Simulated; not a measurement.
# TlBr: the dielectric function

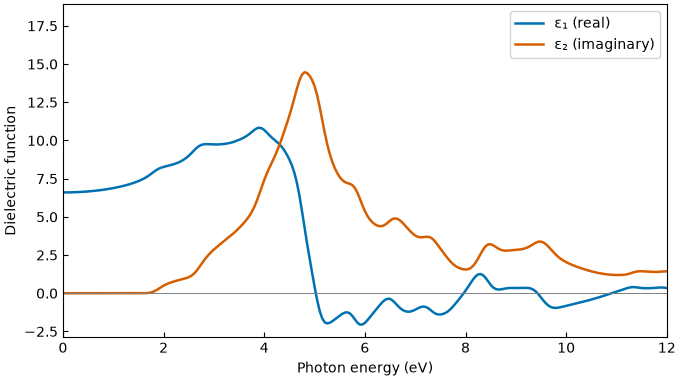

TlBr, cubic, space group Pm3̄m (No. 221), a = 3.980 Å. The response was computed with PBE, for independent particles, on a mesh of 4 × 4 × 4 k-points, with Gaussian lines of 0.25 eV full width.

The curve of ε₁ starts from ε∞ = 6.60, which gives a refractive index of 2.57 for light well below the gap. ε₂ is largest at 4.8 eV, where it reaches 14.5, with a further clear peak at 9.5 eV. ε₁ first turns negative at 5.0 eV. The smallest vertical gap on the mesh is 1.86 eV.

Small bumps, above all near the onset, can be left over from the k-mesh. The attraction between electron and hole is left out; it would move strength to lower energies. Local fields are left out too. PBE as a rule gives too small a gap, while the missing spin–orbit coupling, sizeable for Tl, as a rule widens it.

Cost of the run (SCF and optical response, PBE, TlBr, 2 atoms, k-mesh 6×6×6, cutoff 420 eV, dense mesh 4×4×4): 2.1 s of wall time on 4 threads of Arm Neoverse V2, shared host.
